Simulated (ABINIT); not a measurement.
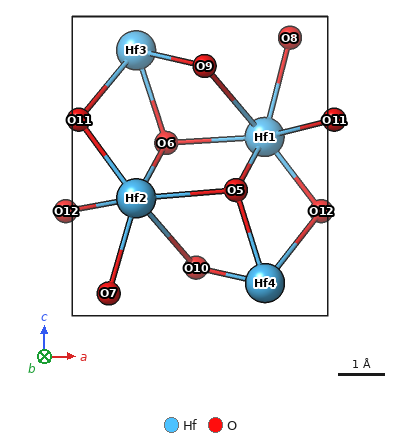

*The structure (ball-and-stick view of the cell of the calculation, along the b axis; atoms are numbered from 1 in the order of the input).*

Run report: HfO2, single-point calculation (part 1 of 2)

The run: single-point calculation of HfO2 (12 atoms in the cell). Method and program: Kohn-Sham DFT of a periodic cell, PBE, JTH PAW PBE v2.0, no spin polarisation (ABINIT 10.8.3).

The structure derives from a Materials Project entry.

The input
```
# Pseudopotentials
pp_dirpath "./"
pseudos "Hf.GGA_PBE-JTH.xml, O.GGA_PBE-JTH.xml"

# Structure
acell 10.5000647902 6.2995853399 12.2926589921
rprim
     1.0000000000     0.0000000000     0.0000000000
     0.0000000000     1.0000000000     0.0000000000
     0.0000000000     0.0000000000     1.0000000000
ntypat 2
znucl 72 8
natom 12
typat 1 1 1 1 2 2 2 2 2 2 2 2
xred
     0.7525500000     0.7406700000     0.5972750000
     0.2502650000     0.2321790000     0.3923170000
     0.2498520000     0.7491010000     0.8869530000
     0.7542500000     0.2296820000     0.1088690000
     0.6404320000     0.2683420000     0.4196820000
     0.3680940000     0.7652190000     0.5773120000
     0.1427080000     0.2475460000     0.0742490000
     0.8520980000     0.7415080000     0.9292000000
     0.5179400000     0.2657090000     0.8345710000
     0.4846890000     0.7352180000     0.1604900000
     0.0252650000     0.2487410000     0.6550540000
     0.9744960000     0.7470420000     0.3492290000
chkprim 0
chksymtnons 0
tolsym 1.0e-6

# Plane-wave basis
ecut 23.0
pawecutdg 45.0
pawxcdev 0

# k points
kptopt 1
ngkpt 5 8 4
nshiftk 1
shiftk 0.0 0.0 0.0

# Exchange and correlation
ixc 11

# Bands and occupations
nband 58
occopt 3
tsmear 0.05 eV

# SCF cycle
nstep 100
tolvrs 1.0e-9

# Output
iomode 3
prtwf 0
prteig 0
prtebands 0
prtden 1
prtvha 1
prtvclmb 1
prtpot 1
```

Run on 1 thread of AMD EPYC (Zen 5), 32 GiB of memory available, shared host.

Launched with:
```bash
abinit run.abi > log 2>&1
```

Log
```
.Version 10.8.3 of ABINIT
 Symmetries : space group P1 (#  1); Bravais aP (primitive triclinic)
================================================================================
 Values of the parameters that define the memory need of the present run
     intxc =       0    ionmov =       0      iscf =      17    lmnmax =      18
     lnmax =       6     mgfft =      54  mpssoang =       3    mqgrid =    3713
     natom =      12  nloc_mem =       2    nspden =       1   nspinor =       1
    nsppol =       1      nsym =       1    n1xccc =       1    ntypat =       2
    occopt =       3   xclevel =       2
       mpw =        4308          nfft =       77760          nkpt =          82
 PAW method is used; the additional fine FFT grid is defined by:
   mgfftf=        80    nfftf =    204800
================================================================================
================================================================================

--------------------------------------------------------------------------------
------------- Echo of variables that govern the present computation ------------
--------------------------------------------------------------------------------
 -outvars: echo values of preprocessed input variables --------
            acell      1.0500064790E+01  6.2995853399E+00  1.2292658992E+01 Bohr
              amu      1.78490000E+02  1.59994000E+01
          chkprim           0
      chksymtnons           0
             ecut      2.30000000E+01 Hartree
                       outvar_i_n : Printing only first  50 k-points.
              ixc          11
                       outvar_i_n : Printing only first  50 k-points.
         kptrlatt        5    0    0      0    8    0      0    0    4
          kptrlen      4.91706360E+01
            natom          12
            nband          58
            ngfft          48      30      54
          ngfftdg          64      40      80
             nkpt          82
            nstep         100
             nsym           1
           ntypat           2
                       prtocc : prtvol=0, do not print more k-points.
           occopt           3
        pawecutdg      4.50000000E+01 Hartree
         pawxcdev           0
        prtebands           0
           prteig           0
           prtpot           1
         prtvclmb           1
           prtvha           1
            prtwf           0
          spgroup           1
           tolsym      1.00000000E-06
           tolvrs      1.00000000E-09
           tsmear      1.83746611E-03 Hartree
            typat      1  1  1  1  2  2  2  2  2  2  2  2
           useylm           1
                       outvars : Printing only first  50 k-points.
           xangst      4.1814650544E+00  2.4690952883E+00  3.8852708860E+00
                       1.3905711937E+00  7.7399121734E-01  2.5520201217E+00
                       1.3882764026E+00  2.4972008446E+00  5.7696248263E+00
                       4.1909109259E+00  7.6566722564E-01  7.0819230018E-01
                       3.5584931602E+00  8.9454408557E-01  2.7300293097E+00
                       2.0452756597E+00  2.5509317610E+00  3.7554116709E+00
                       7.9294201712E-01  8.2521860241E-01  4.8298937343E-01
                       4.7345930635E+00  2.4718888426E+00  6.0444413499E+00
                       2.8778792243E+00  8.8576672468E-01  5.4288801785E+00
                       2.6931235343E+00  2.4509205175E+00  1.0439866468E+00
                       1.4038231958E-01  8.2920225082E-01  4.2611229919E+00
                       5.4146846982E+00  2.4903369684E+00  2.2717328973E+00
            xcart      7.9018237579E+00  4.6659138737E+00  7.3420978995E+00
                       2.6277987147E+00  1.4626314246E+00  4.8226190978E+00
                       2.6234621880E+00  4.7190256777E+00  1.0903010771E+01
                       7.9196738680E+00  1.4469013600E+00  1.3382894918E+00
                       6.7245774937E+00  1.6904433293E+00  5.1590077111E+00
                       3.8650108489E+00  4.8205623942E+00  7.0966995480E+00
                       1.4984432461E+00  1.5594371526E+00  9.1271763750E-01
                       8.9470842076E+00  4.6711929262E+00  1.1422338735E+01
                       5.4384035574E+00  1.6738565211E+00  1.0259096708E+01
                       5.0892659031E+00  4.6315685344E+00  1.9728488416E+00
                       2.6528413692E-01  1.5669651570E+00  8.0523554434E+00
                       1.0232271138E+01  4.7060548315E+00  4.2929530072E+00
             xred      7.5255000000E-01  7.4067000000E-01  5.9727500000E-01
                       2.5026500000E-01  2.3217900000E-01  3.9231700000E-01
                       2.4985200000E-01  7.4910100000E-01  8.8695300000E-01
                       7.5425000000E-01  2.2968200000E-01  1.0886900000E-01
                       6.4043200000E-01  2.6834200000E-01  4.1968200000E-01
                       3.6809400000E-01  7.6521900000E-01  5.7731200000E-01
                       1.4270800000E-01  2.4754600000E-01  7.4249000000E-02
                       8.5209800000E-01  7.4150800000E-01  9.2920000000E-01
                       5.1794000000E-01  2.6570900000E-01  8.3457100000E-01
                       4.8468900000E-01  7.3521800000E-01  1.6049000000E-01
                       2.5265000000E-02  2.4874100000E-01  6.5505400000E-01
                       9.7449600000E-01  7.4704200000E-01  3.4922900000E-01
            znucl       72.00000    8.00000

================================================================================

 chkinp: Checking input parameters for consistency.

================================================================================
== DATASET  1 ==================================================================

--- !DatasetInfo
iteration_state: {dtset: 1, }
dimensions: {natom: 12, nkpt: 82, mband: 58, nsppol: 1, nspinor: 1, nspden: 1, mpw: 4308, }
cutoff_energies: {ecut:  23.0, pawecutdg:  45.0, }
electrons: {nelect:   9.60000000E+01, charge:   0.00000000E+00, occopt:   3.00000000E+00, tsmear:   1.83746611E-03, }
meta: {optdriver: 0, ionmov: 0, optcell: 0, iscf: 17, paral_kgb: 0, }
...

 Exchange-correlation functional for the present dataset will be:
  GGA: Perdew-Burke-Ernzerhof functional - ixc=11
  J.P.Perdew, K.Burke, M.Ernzerhof, PRL 77, 3865 (1996)

 Real(R)+Recip(G) space primitive vectors, cartesian coordinates (Bohr,Bohr^-1):
 R(1)= 10.5000648  0.0000000  0.0000000  G(1)=  0.0952375  0.0000000  0.0000000
 R(2)=  0.0000000  6.2995853  0.0000000  G(2)=  0.0000000  0.1587406  0.0000000
 R(3)=  0.0000000  0.0000000 12.2926590  G(3)=  0.0000000  0.0000000  0.0813494
 Unit cell volume ucvol=  8.1311089E+02 bohr^3
 Angles (23,13,12)=  9.00000000E+01  9.00000000E+01  9.00000000E+01 degrees

 Coarse grid specifications (used for wave-functions):

 getcut: wavevector=  0.0000  0.0000  0.0000  ngfft=  48  30  54
         ecut(hartree)=     23.000   => boxcut(ratio)=   2.03479

 Fine grid specifications (used for densities):

 getcut: wavevector=  0.0000  0.0000  0.0000  ngfft=  64  40  80
         ecut(hartree)=     45.000   => boxcut(ratio)=   2.01844

--- Pseudopotential description ------------------------------------------------
- pspini: atom type   1  psp file is ./Hf.GGA_PBE-JTH.xml
 Pseudopotential format is: paw10
 basis_size (lnmax)=  6 (lmn_size= 18), orbitals=   0   0   1   1   2   2
 Spheres core radius: rc_sph= 2.41119446
 Shapefunction is SIN type: shapef(r)=[sin(pi*r/rshp)/(pi*r/rshp)]**2
 Radius for shape functions =  2.41119446
 Compensation charge density is not taken into account in XC energy/potential

- pspini: atom type   2  psp file is ./O.GGA_PBE-JTH.xml
 Pseudopotential format is: paw10
 basis_size (lnmax)=  4 (lmn_size=  8), orbitals=   0   0   1   1
 Spheres core radius: rc_sph= 1.41465230
 Shapefunction is SIN type: shapef(r)=[sin(pi*r/rshp)/(pi*r/rshp)]**2
 Radius for shape functions =  1.20231231
 Compensation charge density is not taken into account in XC energy/potential

   3.91727933E+04                                ecore*ucvol(ha*bohr**3)
--------------------------------------------------------------------------------

================================================================================

--- !BeginCycle
iteration_state: {dtset: 1, }
solver: {iscf: 17, nstep: 100, nline: 4, wfoptalg: 10, }
tolerances: {tolvrs: 1.00E-09, }
...

     iter   Etot(hartree)      deltaE(h)  residm     nres2
 ETOT  1  -323.78908649840    -3.238E+02 3.912E+00 3.449E+01
 ETOT  2  -330.32158315476    -6.532E+00 6.110E-02 3.264E+01
 ETOT  3  -330.20088033038     1.207E-01 2.894E-02 1.129E+01
 ETOT  4  -330.26566400132    -6.478E-02 9.270E-03 2.007E+01
 ETOT  5  -330.20003726139     6.563E-02 6.346E-03 6.062E+00
 ETOT  6  -330.20151156474    -1.474E-03 5.243E-03 1.105E-01
 ETOT  7  -330.20268363041    -1.172E-03 5.074E-03 3.412E-02
 ETOT  8  -330.20263050942     5.312E-05 5.622E-03 6.587E-03
 ETOT  9  -330.20261571233     1.480E-05 3.342E-03 3.368E-04
 ETOT 10  -330.20261716301    -1.451E-06 2.172E-03 1.170E-04
 ETOT 11  -330.20261699981     1.632E-07 1.934E-03 5.779E-06
 ETOT 12  -330.20261701119    -1.137E-08 1.265E-03 2.355E-06
 ETOT 13  -330.20261701071     4.799E-10 1.109E-03 8.303E-07
 ETOT 14  -330.20261701108    -3.704E-10 9.768E-04 3.541E-07
 ETOT 15  -330.20261701044     6.397E-10 7.804E-04 7.305E-08
 ETOT 16  -330.20261701041     2.615E-11 6.497E-04 8.050E-09
 ETOT 17  -330.20261701041     2.274E-12 5.909E-04 1.726E-09
 ETOT 18  -330.20261701041     2.672E-12 5.788E-04 9.308E-10

 At SCF step   18       nres2   =  9.31E-10 < tolvrs=  1.00E-09 =>converged.

 Cartesian components of stress tensor (hartree/bohr^3)
  sigma(1 1)= -4.62967548E-05  sigma(3 2)= -5.05211842E-05
  sigma(2 2)= -4.88163501E-05  sigma(3 1)=  3.63634839E-05
  sigma(3 3)= -7.50452519E-05  sigma(2 1)= -1.96650909E-06
```

The PBE single point behind this (12 atoms in its input) took 15 min of wall time on one thread of AMD EPYC 9R45 (Zen 5). The machine was shared, so the time is rough.
